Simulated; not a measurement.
# SiBr7: one candidate of a structure search, part 2 of 2

Where does this trial cell of SiBr7 go when cell and atoms are let free?

DFT PBE, scalar-relativistic, plane waves, PAW. The steps go on from the part before.

### 4 Changed: n_extra_bands 2, accuracy low

Input file input.yaml:

```yaml
crystal:
  lattice:
    - [0.0, 4.6830865139, 4.6830865139]
    - [4.6830865139, 0.0, 4.6830865139]
    - [4.6830865139, 4.6830865139, 0.0]
  atoms:
    - { symbol: Si, position: [0.5, 0.5, 0.5] }
    - { symbol: Br, position: [0.0, 0.0, 0.0] }
    - { symbol: Br, position: [0.0, 0.5, 0.0] }
    - { symbol: Br, position: [0.5, 0.0, 0.0] }
    - { symbol: Br, position: [0.0, 0.5, 0.5] }
    - { symbol: Br, position: [0.5, 0.0, 0.5] }
    - { symbol: Br, position: [0.0, 0.0, 0.5] }
    - { symbol: Br, position: [0.5, 0.5, 0.0] }
basis:
  ecutwfc: 420
kpoints:
  mp_grid: { grid: [8, 8, 8] }
hamiltonian:
  xc: pbe
scf:
  occupations: { method: gaussian, width: 0.1 }
  n_extra_bands: 2
output:
  forces: true
  eigenvalues: true
  stress: true
accuracy: low
```

Run with:

```sh
$ dft run input.yaml --threads 1 --pin off --max-ram 2048MiB --backend cpu --events-out ev --progress --plain --runs-dir out
```

Standard output, cut to the lines that bear on the results:

```text
Warning: RAYON_NUM_THREADS=1 ignored (pool sized by the plan → 1); use --threads N
scf.n_extra_bands = 2 over 27 filled bands (N_el = 53.0): the run solves 29 bands
[...]
Pseudopotentials: kind: paw
Pseudopotential: Si, paw, valence charge 4, recommended cutoff 420 eV (normal), Si.paw
Pseudopotential: Br, paw, valence charge 7, recommended cutoff 420 eV (normal), Br.paw
Functional definition: PBE
[...]
Crystal: 8 atoms, lattice volume = 205.412 Å³
[...]
  atom   5  Br     0.00000000    -0.00000000    -0.00000000
  atom   6  Br     0.00000000    -0.00000000     0.00000000
  atom   7  Br     0.00000000    -0.00000000     0.00000000
  atom   8  Br     0.00000000     0.00000000    -0.00000000
[...]
--- Stress (GPa, compression-positive) ---
        0.002090      -0.000000      -0.000000
       -0.000000       0.002090       0.000000
        0.000000      -0.000000       0.002090
  P = ⅓ Tr σ = 0.0021 GPa (0.021 kbar)
--- Band table (eV; the first three rows and the last of 29) ---
[... band rows left out ...]
[...]
```

Run time: 22 s. Hardware: 1 thread of Arm Neoverse N1, shared host; peak memory 0.5 GiB.

| run | ending | energy change | pressure (GPa) | gap (eV) | force (eV/Å) | cycles | time |
| --- | --- | --- | --- | --- | --- | --- | --- |
| step 3 | converged | 0 | 0.0 | 0.00 | 0.00 | - | 2.4 min |
| variant | converged | 0.0 meV/atom | 0.0 | 0.00 | 0.00 | 7 | 22 s |

The changed input (band count and accuracy level) leaves the energy the same to the digits printed.

### 5 Relaxation repeated from the relaxed cell

Input file input.yaml:

```yaml
crystal:
  lattice:
    - [0.0, 4.6830865139, 4.6830865139]
    - [4.6830865139, 0.0, 4.6830865139]
    - [4.6830865139, 4.6830865139, 0.0]
  atoms:
    - { symbol: Si, position: [0.5, 0.5, 0.5] }
    - { symbol: Br, position: [0.0, 0.0, 0.0] }
    - { symbol: Br, position: [0.0, 0.5, 0.0] }
    - { symbol: Br, position: [0.5, 0.0, 0.0] }
    - { symbol: Br, position: [0.0, 0.5, 0.5] }
    - { symbol: Br, position: [0.5, 0.0, 0.5] }
    - { symbol: Br, position: [0.0, 0.0, 0.5] }
    - { symbol: Br, position: [0.5, 0.5, 0.0] }
basis:
  ecutwfc: 420
kpoints:
  mp_grid: { grid: [8, 8, 8] }
hamiltonian:
  xc: pbe
scf:
  occupations: { method: gaussian, width: 0.1 }
output:
  forces: true
  stress: true
  eigenvalues: true
  write_density: true
  write_potential: true
  elf: true
  volumetric_format: npy
relax:
  adjacent_minimum: "off"
  f_tol: 0.01
  max_steps: 80
  cell: { stress_tol: 0.05 }
```

Run with:

```sh
$ dft run input.yaml --threads 1 --pin off --max-ram 2048MiB --backend cpu --events-out ev --progress --plain --runs-dir out
```

Standard output, cut to the lines that bear on the results:

```text
Warning: RAYON_NUM_THREADS=1 ignored (pool sized by the plan → 1); use --threads N
[...]
[... 4 set-up lines as earlier in the session ...]
[...]
Crystal: 8 atoms, lattice volume = 205.412 Å³
[...]
  cell:  # Å, volume = 205.4123 Å³
    - [0.0, 4.6830865139, 4.6830865139]
    - [4.6830865139, 0.0, 4.6830865139]
    - [4.6830865139, 4.6830865139, 0.0]
  atoms:
    - { symbol: Si, position: [0.5, 0.5, 0.5] }
    - { symbol: Br, position: [0.0, 0.0, 0.0] }
    - { symbol: Br, position: [0.0, 0.5, 0.0] }
    - { symbol: Br, position: [0.5, 0.0, 0.0] }
    - { symbol: Br, position: [0.0, 0.5, 0.5] }
    - { symbol: Br, position: [0.5, 0.0, 0.5] }
    - { symbol: Br, position: [0.0, 0.0, 0.5] }
    - { symbol: Br, position: [0.5, 0.5, 0.0] }
```

Wall time 60 s (1 thread of Arm Neoverse N1, shared host); peak memory 0.54 GiB.

Relaxation path:

```csv
step,E - E(step 1) (eV/cell),largest force component (eV/Å),pressure (GPa),volume (Å³)
1,0.0000,0.0000,0.00,205.41
2,0.0000,0.0000,0.00,205.41
```

Step 1 is the start. Step 2 repeats the geometry before it on a plane-wave basis chosen anew for that cell, so its energy need not be comparable with the rows above.

Lengths and angles in the start's conventional setting:

|  | before | after | change |
| --- | --- | --- | --- |
| a (Å) | 9.366 | 9.366 | 0.0 % |
| b (Å) | 9.366 | 9.366 | 0.0 % |
| c (Å) | 9.366 | 9.366 | 0.0 % |
| volume (Å³/atom) | 25.68 | 25.68 | 0.0 % |
| shortest distance (Å) | 3.311 | 3.311 | 0.0 % |
| space group (0.01 Å) | Fm-3m | Fm-3m | same |

The run keeps the 48 symmetry operations of the start, so it could not have lowered the symmetry.

Axes a, b and c in the maps are those of this run's conventional cell (a, b, c = 9.366, 9.366, 9.366 Å).

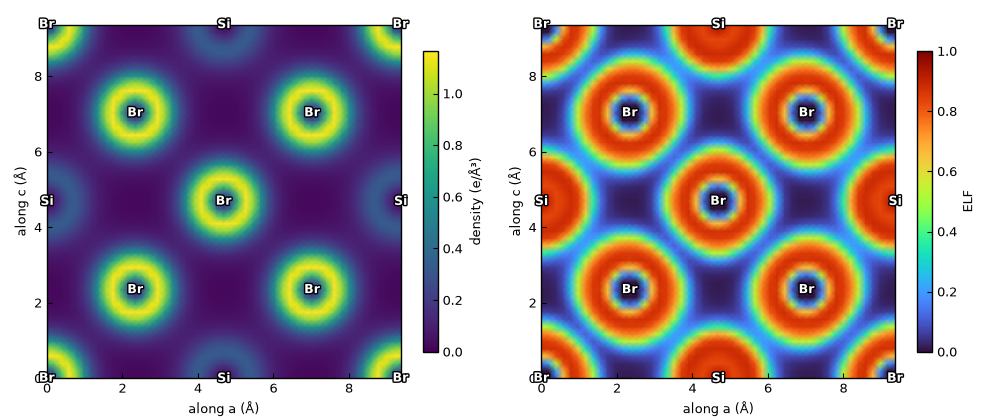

Density (left) and ELF (right) in a lattice plane of the grid's cell (edges 9.37 and 9.37 Å, at 0.000 of the third edge), which holds Si and Br. Only atoms in the plane are labelled. Both are smooth fields of the valence electrons: close to the nuclei they are not physical.

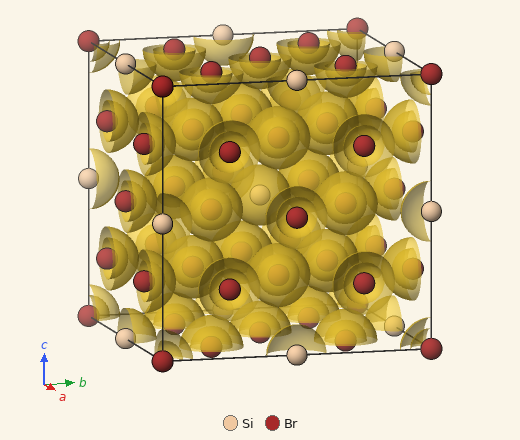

Surface of ELF = 0.82, drawn in one cell.

The highest ELF values outside the cores: 0.89 in the shell around Si, 0.8 Å from Si; 0.88 in the shell around Br, 0.8 Å from Br.

### 6 Variant: basis.precision f64, eigensolver.kind davidson

Changes to input.yaml since step 5:

```diff
@@ -16,2 +16,3 @@
   ecutwfc: 420
+  precision: f64
 kpoints:
@@ -22,10 +23,7 @@
   occupations: { method: gaussian, width: 0.1 }
+  eigensolver: { kind: davidson }
 output:
   forces: true
+  eigenvalues: true
   stress: true
-  eigenvalues: true
-  write_density: true
-  write_potential: true
-  elf: true
-  volumetric_format: npy
 relax:
```

Run with:

```sh
$ dft run input.yaml --threads 1 --pin off --max-ram 2048MiB --backend cpu --events-out ev --progress --plain --runs-dir out
```

Standard output, cut to the lines that bear on the results:

```text
Warning: RAYON_NUM_THREADS=1 ignored (pool sized by the plan → 1); use --threads N
[...]
[... 4 set-up lines as earlier in the session ...]
[...]
Crystal: 8 atoms, lattice volume = 205.412 Å³
[...]
  cell:  # Å, volume = 205.4123 Å³
    - [0.0, 4.6830865139, 4.6830865139]
    - [4.6830865139, 0.0, 4.6830865139]
    - [4.6830865139, 4.6830865139, 0.0]
  atoms:
    - { symbol: Si, position: [0.5, 0.5, 0.5] }
    - { symbol: Br, position: [0.0, 0.0, 0.0] }
    - { symbol: Br, position: [0.0, 0.5, 0.0] }
    - { symbol: Br, position: [0.5, 0.0, 0.0] }
    - { symbol: Br, position: [0.0, 0.5, 0.5] }
    - { symbol: Br, position: [0.5, 0.0, 0.5] }
    - { symbol: Br, position: [0.0, 0.0, 0.5] }
    - { symbol: Br, position: [0.5, 0.5, 0.0] }
```

Wall time 62 s (1 thread of Arm Neoverse N1, shared host); peak memory 0.52 GiB.

| run | ending | energy change | pressure (GPa) | gap (eV) | force (eV/Å) | cycles | time |
| --- | --- | --- | --- | --- | --- | --- | --- |
| step 5 | converged | 0 | 0.0 | 0.00 | 0.00 | - | 60 s |
| variant | converged | 0.0 meV/atom | 0.0 | 0.00 | 0.00 | - | 62 s |

Same state: the changed arithmetic precision and solver leaves the energy within 0.5 meV/atom.

### 7 Results

What follows sums up all 2 parts. Changes of volume or cell count from the first structure of part 1.

| quantity | value |
| --- | --- |
| symmetry at the end (tolerance 0.05 Å) | space group Fm-3m (No. 225) |
| conventional cell | a = 9.366 Å, b = 9.366 Å, c = 9.366 Å, α = 90.00°, β = 90.00°, γ = 90.00° |
| volume | 25.68 Å³/atom |
| energy over the elements | +0.59 eV/atom |
| gap on the mesh | none (metal) |

**Reading.** The space group Fm-3m (No. 225) is kept, and the volume per atom shrinks by 15.3 % from the first guess. The formation energy is positive, so the separate elements lie lower. No finished test with a distortion of lower symmetry is shown, so the end may be a saddle point. Spin polarisation is off in the runs that give these values; a magnetic solution could lie lower.
